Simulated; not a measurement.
**MgF2 (P4_2/mnm):K_Mg, thermodynamic levels from a 72-atom cell**

Wanted: the transition levels of a substitutional impurity in MgF2 (P4_2/mnm), from a cell of 72 host atoms with 1 Mg taken out and 1 K put in.

Program: an electronic-structure code. Level of theory: place-levels on PBEsol runs: charge-transition levels and formation energies with image-charge correction and potential alignment at the atomic sites; PAW set soft_1. Results are calculated unless marked as measured.

## Step 1: The structure

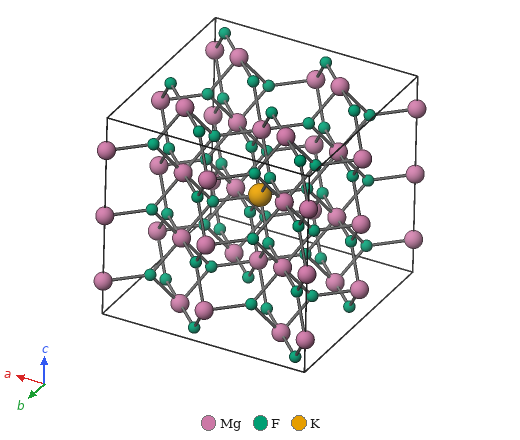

The starting structure, seen from a free direction (magnesium pink, fluorine teal, potassium orange). Some periodic images of atoms are drawn too.

The cell holds 72 atoms: 23 Mg, 48 F and 1 K. Its edges and angles: a = 9.279 Å, b = 9.279 Å, c = 9.191 Å, α = 90.0°, β = 90.0°, γ = 90.0°. It derives from MgF2 (space group P4_2/mnm). Nearest the centre at fractional (0.500, 0.500, 0.667): K68 at 0.00 Å, F15 at 1.99 Å, F71 at 1.99 Å, F28 at 2.00 Å, F54 at 2.00 Å, F34 at 2.00 Å, F48 at 2.00 Å, Mg62 at 3.06 Å.

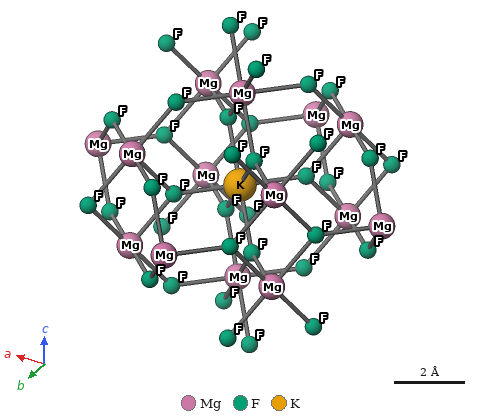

The atoms within 5 Å of the centre.

Coordinates:

```xyz
72
Lattice="9.2787 0.0000 0.0000 0.0000 9.2787 0.0000 0.0000 0.0000 9.1909" Properties=species:S:1:pos:R:3 pbc="T T T"
Mg    2.3197    2.3197    1.5318
Mg    0.0000    0.0000    0.0000
F     3.2315    3.2315    0.0000
F     3.7276    0.9118    1.5318
F     1.4079    1.4079    0.0000
F     0.9118    3.7276    1.5318
Mg    2.3197    2.3197    4.5955
Mg    0.0000    0.0000    3.0636
F     3.2315    3.2315    3.0636
F     3.7276    0.9118    4.5955
F     1.4079    1.4079    3.0636
F     0.9118    3.7276    4.5955
Mg    2.3197    2.3197    7.6591
Mg    0.0000    0.0000    6.1273
F     3.2315    3.2315    6.1273
F     3.7276    0.9118    7.6591
F     1.4079    1.4079    6.1273
F     0.9118    3.7276    7.6591
Mg    2.3197    6.9591    1.5318
Mg    0.0000    4.6394    0.0000
F     3.2315    7.8709    0.0000
F     3.7276    5.5512    1.5318
F     1.4079    6.0472    0.0000
F     0.9118    8.3669    1.5318
Mg    2.3197    6.9591    4.5955
Mg    0.0000    4.6394    3.0636
F     3.2315    7.8709    3.0636
F     3.7276    5.5512    4.5955
F     1.4079    6.0472    3.0636
F     0.9118    8.3669    4.5955
Mg    2.3197    6.9591    7.6591
Mg    0.0000    4.6394    6.1273
F     3.2315    7.8709    6.1273
F     3.7276    5.5512    7.6591
F     1.4079    6.0472    6.1273
F     0.9118    8.3669    7.6591
Mg    6.9591    2.3197    1.5318
Mg    4.6394    0.0000    0.0000
F     7.8709    3.2315    0.0000
F     8.3669    0.9118    1.5318
F     6.0472    1.4079    0.0000
F     5.5512    3.7276    1.5318
Mg    6.9591    2.3197    4.5955
Mg    4.6394    0.0000    3.0636
F     7.8709    3.2315    3.0636
F     8.3669    0.9118    4.5955
F     6.0472    1.4079    3.0636
F     5.5512    3.7276    4.5955
Mg    6.9591    2.3197    7.6591
Mg    4.6394    0.0000    6.1273
F     7.8709    3.2315    6.1273
F     8.3669    0.9118    7.6591
F     6.0472    1.4079    6.1273
F     5.5512    3.7276    7.6591
Mg    6.9591    6.9591    1.5318
Mg    4.6394    4.6394    0.0000
F     7.8709    7.8709    0.0000
F     8.3669    5.5512    1.5318
F     6.0472    6.0472    0.0000
F     5.5512    8.3669    1.5318
Mg    6.9591    6.9591    4.5955
Mg    4.6394    4.6394    3.0636
F     7.8709    7.8709    3.0636
F     8.3669    5.5512    4.5955
F     6.0472    6.0472    3.0636
F     5.5512    8.3669    4.5955
Mg    6.9591    6.9591    7.6591
K     4.6394    4.6394    6.1273
F     7.8709    7.8709    6.1273
F     8.3669    5.5512    7.6591
F     6.0472    6.0472    6.1273
F     5.5512    8.3669    7.6591
```

The host's dielectric constants go in as inputs: (2.03, 2.03, 2.06) for the electrons alone, (5.73, 5.73, 4.84) with the ions, from a response run on this crystal (DFPT, PBEsol) at that run's own cell.

The cell's shortest repeat is 9.2 Å.

## Step 2: What was run first

Levels follow from differences of total energies between charge states, each relaxed by itself.

Random displacements of about 0.05 Å break the site symmetry at the start, so that the relaxation can reach a distorted minimum if there is one. Forces are taken at one point at (¼, ¼, ¼). The cell holds 1 electron more than the neutral one, with a uniform background that keeps it neutral on the whole.

The sampling was tested on the host first: at the k-points planned (1x1x1 shifted 0.25 0.25 0.25) its energy lies 0.000 eV an atom from the dense-mesh value, under the bound of 0.02 eV set for this test; that bounds the host's error, not the defect's.

One state's input; the others differ in charge, spin, start and seed, and in occupations where the table says so.

Contents of qm1.relax/input.yaml:

```yaml
crystal:
  lattice:
    - [4.63936861, 0.0, 0.0]
    - [0.0, 4.63936861, 0.0]
    - [0.0, 0.0, 3.06364118]
  atoms:
    - { symbol: Mg, position: [0.5, 0.5, 0.5] }
    - { symbol: Mg, position: [0.0, 0.0, 0.0] }
    - { symbol: F, position: [0.69653738, 0.69653738, 0.0] }
    - { symbol: F, position: [0.80346262, 0.19653738, 0.5] }
    - { symbol: F, position: [0.30346262, 0.30346262, 0.0] }
    - { symbol: F, position: [0.19653738, 0.80346262, 0.5] }
  supercell: [2, 2, 3]
  defects: [{ substitution: { at: 67, symbol: K } }]
total_charge: -1
basis:
  ecutwfc: 420
  xc_grid: 2
hamiltonian:
  xc: pbesol
  pseudopotentials: { kind: paw, paw: { folder: soft_1 }, xc_functional: pbe }
kpoints:
  mp_grid: { grid: [1, 1, 1], shift: [0.25, 0.25, 0.25] }
scf:
  occupations: { method: fixed }
  max_iter: 80
output:
  forces: true
  charged_corrections: { epsilon: [2.03, 2.03, 2.06], static_epsilon: [5.73, 5.73, 4.84] }
relax:
  f_tol: 0.02
  max_steps: 80
  random_displacement: { amplitude: 0.05, seed: 7308 }
checkpoint:
  write: "../qm1.relax.run"
  compress: false
  write_wavefunctions: true
  write_every: 100000
```

On the command line:

```sh
$ dft run input.yaml --threads 4 --pin off --max-ram 15073MiB --backend cpu --events-out ev --progress --plain --runs-dir out
```

The relaxed structure is kept and the sampling changed to a 2×2×2 shifted mesh.

The run of this state that the levels use, under PBEsol:

Contents of qm1.point/input.yaml:

```yaml
crystal:
  checkpoint: "../qm1.relax.run"
  host: checkpoint
total_charge: -1
basis:
  ecutwfc: 420
  xc_grid: 2
hamiltonian:
  xc: pbesol
  pseudopotentials: { kind: paw, paw: { folder: soft_1 }, xc_functional: pbe }
kpoints:
  mp_grid: { grid: [2, 2, 2], shift: [0.5, 0.5, 0.5] }
scf:
  occupations: { method: fermi_dirac, width: 0.01 }
  max_iter: 80
output:
  forces: true
  eigenvalues: true
  charged_corrections:
    epsilon: [2.03, 2.03, 2.06]
    static_epsilon: [5.73, 5.73, 4.84]
    defect_position: [0.5, 0.5, 0.666667]
  eigenstates: { localisation: true }
  populations: true
  band_densities: [{ bands: [v1, v1] }, { bands: [c1, c1] }]
  write_density: true
  write_potential: true
  volumetric_format: npy
  elf: true
checkpoint:
  read: "../qm1.relax.run"
  write: "../qm1.point.run"
  compress: false
  write_wavefunctions: false
  write_every: 100000
```

Relaxations under PBEsol at one point at (¼, ¼, ¼); times on 4 threads of AMD EPYC 7R13 (Zen 3), shared host:

```csv
charge,moment (μB),occupations,outcome,steps,largest displacement against the far atoms (Å),time
−1,0,fixed,converged,6,0.38,76 s
0,1,fixed,converged,7,0.39,5.7 min
+1,0,fixed,not converged,-,-,65 s
+1,0,fermi-dirac,converged,7,0.40,2.7 min
+1,2,fixed,not converged,3,-,4.2 min
+1,2,fermi-dirac,converged,17,0.51,15 min
```

Single points under PBEsol at a 2×2×2 shifted mesh; times on 4 threads of AMD EPYC 7R13 (Zen 3), shared host:

```csv
charge,moment (μB),occupations,outcome,time
−1,0,fermi-dirac,converged,42 s
0,1,fermi-dirac,converged,5.3 min
+1,0,fermi-dirac,converged,2.1 min
+1,2,fermi-dirac,converged,6 min
```

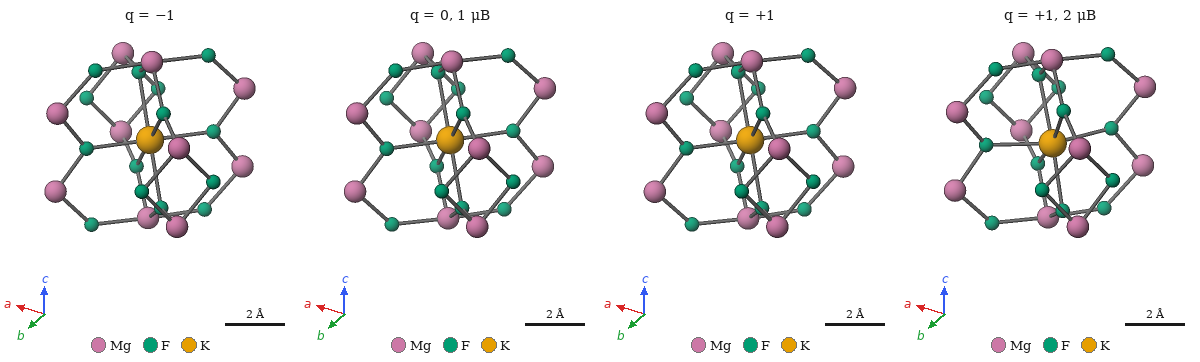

The structures near the centre after relaxation with PBEsol, by charge.

Distances (Å) from K68 to the nearest atoms after relaxation with PBEsol:

```csv
charge,moment (μB),1.,2.,3.,4.,5.,6.
−1,0,F 2.28,F 2.28,F 2.37,F 2.37,F 2.38,F 2.38
0,1,F 2.27,F 2.27,F 2.38,F 2.38,F 2.38,F 2.38
+1,0,F 2.28,F 2.28,F 2.38,F 2.38,F 2.39,F 2.39
+1,2,F 2.29,F 2.29,F 2.34,F 2.34,F 2.44,F 2.45
```

## Step 3: place-levels, PBEsol

A charged cell interacts with its images and the background, and its potential has another zero than the host's. place-levels removes the first by a point-charge model, screened by the static dielectric constant since the ions have relaxed around the charge, and the second by comparing potentials at atoms far from the defect.

The host is a run of the defect-free crystal in the same cutoffs, grids and k-points, so that basis and sampling errors cancel in part in the differences. Its band edges come from a run of the primitive cell that searches the zone for them. The host is run in a cell of 18 atoms on a matching mesh. Chemical potentials are energies per atom of Mg (hcp) and K (bcc), run with the same functional and cutoff.

Contents of levels.point.yaml:

```yaml
host:
  run: host.point.run
  levels_from: { run: edges.point.run }
states: [qm1.point.run, q0_M1.point.run, qp1.point.run, qp1_M2.point.run]
geometry_from:
  qm1.point.run: qm1.relax.run
  q0_M1.point.run: q0_M1.relax.run
  qp1.point.run: qp1.relax_smeared.run
  qp1_M2.point.run: qp1_M2.relax_smeared.run
  host.point.run: host.relax.run
chemical_potentials:
  Mg:
    energy: -1912.054729
    dataset: "<sha256 of the dataset>"
  K:
    energy: -1516.030681
    dataset: <sha256 of the dataset>
epsilon: [2.03, 2.03, 2.06]
static_epsilon: [5.73, 5.73, 4.84]
vertical:
  - { from: qm1.point.run, to: qm1.point_neutral.run }
  - { from: qp1.point.run, to: qp1.point_neutral.run }
  - { from: qp1_M2.point.run, to: qp1_M2.point_neutral.run }
```

On the command line:

```sh
$ dft place-levels levels.point.yaml -- --threads 4 --pin off --max-ram 15073MiB
```

Numbers of over 12 decimals in the logs are rounded to 6 here.

What it wrote:

```text
[... repeated set-up lines and file paths are left out, and long positions are rounded to six places ...]
(+1/0) 0.000 eV above the valence edge (-0.274 eV without the band-filling correction), 6.887 eV under the conduction edge
(0/-1) 0.452 eV above the valence edge, 6.436 eV under the conduction edge
formation energy of charge +1: +7.311 eV with the Fermi level at the valence edge
formation energy of charge 0: +7.311 eV with the Fermi level at the valence edge
formation energy of charge -1: +7.763 eV with the Fermi level at the valence edge
vertical -1 to 0: no energy, since no alignment is typed
  the change from vertical[0].from (qm1.point.run) to vertical[0].to (qm1.point_neutral.run): by its potential at epsilon [2.03, 2.03, 2.06] it stands at 0.500 0.500 0.667, with an rms radius of about 5.3 Å (2.6 2.6 3.8 Å across the planes of the cell's [...]
vertical +1 to 0: no energy, since no alignment is typed
  the change from vertical[1].from (qp1.point.run) to vertical[1].to (qp1.point_neutral.run): by its potential at epsilon [2.03, 2.03, 2.06] it stands at 0.501 0.498 0.168, with an rms radius of about 6.4 Å (3.5 3.5 4.0 Å across the planes of the cell's [...]
vertical +1 to 0: no energy, since no alignment is typed
  the change from vertical[2].from (qp1_M2.point.run) to vertical[2].to (qp1_M2.point_neutral.run): by its potential at epsilon [2.03, 2.03, 2.06] it stands at 0.474 0.526 0.666, with an rms radius of about 5.8 Å (2.9 2.9 4.2 Å across the planes of the cell's [...]
  edges by pbesol of host.levels_from (edges.point.run), its mesh sampled to repeats of 27.57 Å (the valence edge +0.099 eV and the conduction edge -0.585 eV from those of the host's own run), gap 6.887 eV; the host is sampled to repeats of 26.12 Å
[...]
of states[1] (q0_M1.point.run): its alignment with the host at atomic sites is doubtful: the mean over the far sites moves by +0.0508 eV from their farther parts to their nearer, more than 0.05 eV. [...]
  of states[0] (qm1.point.run): it parts from the run at its places by a charge that spreads by about 3.8 Å along one vector (1.6 Å or more is wide), by its potential at epsilon [2.03, 2.03, 2.06], taken for that of held ions (one typed too small widens it), [...]
  of states[3] (qp1_M2.point.run): it parts from the run at its places by a charge that spreads by about 4.2 Å along one vector (1.6 Å or more is wide), by its potential at epsilon [2.03, 2.03, 2.06], taken for that of held ions (one typed too small widens [...]
  of vertical[0].from (qm1.point.run): its displacements don't fall off away from the defect: farther atoms stand 0.01 Å off the host's places. [...]
  vertical[0].to (qm1.point_neutral.run): levels filled in part (TS 0.006 eV): its energy is of no whole electron's
  of vertical[0].to (qm1.point_neutral.run): its displacements don't fall off away from the defect: farther atoms stand 0.01 Å off the host's places. [...]
  vertical[1].from (qp1.point.run): levels filled in part (TS 0.012 eV): its energy is of no whole electron's
  of vertical[1].from (qp1.point.run): it parts from the run at its places by a charge that spreads by about 4 Å along one vector (1.6 Å or more is wide), by its potential at epsilon [2.03, 2.03, 2.06], taken for that of held ions (one typed too small widens [...]
  vertical[1].to (qp1.point_neutral.run): levels filled in part (TS 0.009 eV): its energy is of no whole electron's
  vertical[2].from (qp1_M2.point.run): levels filled in part (TS 0.013 eV): its energy is of no whole electron's
  of vertical[2].from (qp1_M2.point.run): its displacements don't fall off away from the defect: farther atoms stand 0.023 Å off the host's places. [...]
  vertical[2].to (qp1_M2.point_neutral.run): levels filled in part (TS 0.015 eV): its energy is of no whole electron's
  of vertical[2].to (qp1_M2.point_neutral.run): its displacements don't fall off away from the defect: farther atoms stand 0.023 Å off the host's places. [...]
```

The job ended after 0.86 s (4 threads of AMD EPYC 7R13 (Zen 3), shared host).

Levels between the charges placed, in eV above the valence top:

```csv
,gap (eV),(+1/0),(0/−1)
PBEsol,6.89,0.00,0.45
```

Corrections by state:

```csv
charge,moment (μB),image terms and alignment (eV),band filling (eV),ε used,"over the lowest of its charge, as the program ranks them, band filling apart (eV)"
+1,0.0,0.211,-0.274,"principal values (4.84, 5.73, 5.73)",0.000
0,1.0,0.000,-,-,0.000
−1,0.0,0.339,-,"principal values (4.84, 5.73, 5.73)",0.000
+1,2.0,0.237,-,"principal values (4.84, 5.73, 5.73)",0.003
```

The charged structures listed were also run neutral, and place-levels reads from each pair, by the potential or the spins, how wide the charge is by which they differ; that can be the carrier of either run.

```csv
charge,rms radius (Å),spread where it is widest against the cell (Å),wide from (Å),reading
+1,6.4,4.05,1.59,wide
−1,5.3,3.75,1.59,wide
```

The neutral runs of these pairs need not share the spin of the lowest neutral state, and very wide values only mean spread over the cell.

From the program's caveats on the states, each cut to its opening words:

- charge +1: it parts from the run at its places by a charge that spreads by about 4 Å along one vector (1.6 Å or more is wide), by its potential at epsilon [2.03, 2.03, [...]
- charge +1: a band-filling correction moves a carrier to the host's band edge, which changes its energy by -0.274 eV
- charge +1: its alignment with the host at atomic sites is doubtful: the mean over the far sites moves by +0.0756 eV from their farther parts to their nearer, more than [...]
- charge 0 (1 μB): its alignment with the host at atomic sites is doubtful: the mean over the far sites moves by +0.0508 eV from their farther parts to their nearer, more than [...]
- charge −1: it parts from the run at its places by a charge that spreads by about 3.8 Å along one vector (1.6 Å or more is wide), by its potential at epsilon [2.03, 2.03, [...]
- charge −1: its alignment with the host at atomic sites is doubtful: the mean over the far sites moves by +0.0581 eV from their farther parts to their nearer, more than [...]
- charge −1: its displacements don't fall off away from the defect: farther atoms stand 0.01 Å off the host's places
- charge +1 (2 μB): it parts from the run at its places by a charge that spreads by about 4.2 Å along one vector (1.6 Å or more is wide), by its potential at epsilon [2.03, 2.03, [...]
- charge +1 (2 μB): its displacements don't fall off away from the defect: farther atoms stand 0.023 Å off the host's places

The host's formation energy from the elements is -3.531 eV per atom; it sets how far the chemical potentials can move.

Limit set by the element alone; other compounds of these elements are not counted. Chemical potentials from the elements' reference states: F 0.00 eV, Mg -10.59 eV, K 0.00 eV. Formation energies (F-rich), with the Fermi level at the valence top and at the conduction bottom (gap 6.89 eV):

```csv
charge,at valence top (eV),at conduction bottom (eV),correction included (eV)
+1,-3.28,3.61,-0.06
0,-3.28,-3.28,0.00
−1,-2.83,-9.72,0.34
```

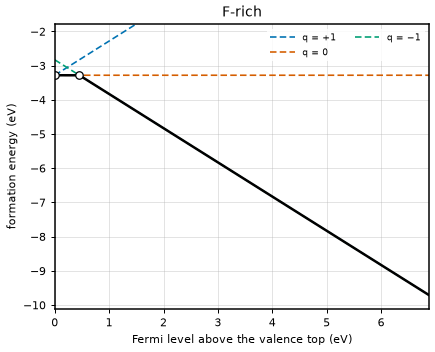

Formation energy against Fermi level; the thick line follows the lowest charge state and circles mark the transition levels.

Limit set by the element alone; other compounds of these elements are not counted. Chemical potentials from the elements' reference states: Mg 0.00 eV, F -5.30 eV, K 0.00 eV. Formation energies (Mg-rich), with the Fermi level at the valence top and at the conduction bottom (gap 6.89 eV):

```csv
charge,at valence top (eV),at conduction bottom (eV),correction included (eV)
+1,7.31,14.20,-0.06
0,7.31,7.31,0.00
−1,7.76,0.88,0.34
```

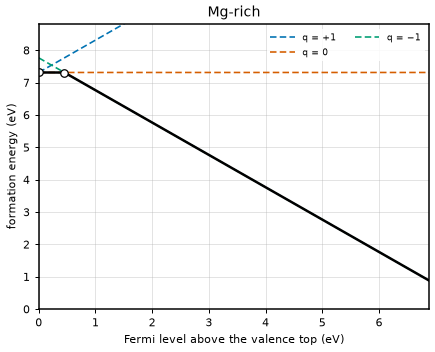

Formation energy against Fermi level; the thick line follows the lowest charge state and circles mark the transition levels.

## Step 4: Outcome

| Item | Value |
| --- | --- |
| gap of the host | 6.89 eV (PBEsol) |
| level (plus 1/0) | 0.00 eV above the valence top (-0.27 eV above the valence top without the band-filling term) |
| level (0/minus 1) | 0.45 eV above the valence top |
| lowest of the charges placed, just above the valence top (0.02 eV) | 0 |
| lowest of the charges placed, just below the conduction bottom (0.02 eV) | −1 |
| lowest formation energy at mid-gap of the charges run, F-rich | -6.27 eV |
| lowest formation energy at mid-gap of the charges run, Mg-rich | 4.32 eV |

What this shows: Of the charges placed (−1, 0 and +1), the lowest changes at 0.45 eV (0/−1) above the valence top, in a gap of 6.89 eV. Charges below −1 were not placed, so these runs say nothing of levels that involve them. States placed: +1 at 0 μB and 2 μB; 0 at 1 μB; −1 at 0 μB. Other spin states or structures, where not listed, weren't placed. The program finds carriers beyond a band edge of the host and adds a band-filling term at charge +1 (-0.27 eV); steps to such a charge show no bound level, and a defect level inside a band would be read the same way. K is taken at its element; compounds, which aren't counted here, bound the chemical potentials and would shift these formation energies. The lowest formation energy (F-rich) is negative across the gap, so the defect would form by itself: these chemical potentials lie beyond what competing compounds allow, or the host is unstable against it. The program doubts the alignment of potentials for at least one state, a sign that the cell is small. Keep in mind: PBEsol makes the gap too small and tends to spread out bound carriers; where a gas molecule sets a chemical potential or the host's formation energy, its binding is uncorrected.

[Logs are printed without paths, hosts, clocks, repeated set-up lines and the standing remarks that a program may print on its own settings, such as how far it seeks lower states.]

[Hosts, paths, dates, database ids (printed as entryN), source tags and the programs' standing remarks are cut or masked in the printed files.]

[Where a table of states has a column of steps, it counts the stored structures, which are thinned; the runs took as many ionic steps or more.]

[A defect's name tells the site on which it was built; relaxed atoms can leave that site.]

[For some hosts the program warned that the k-mesh of the response run may be too coarse for force constants and the static dielectric constant; such warnings are not shown here.]
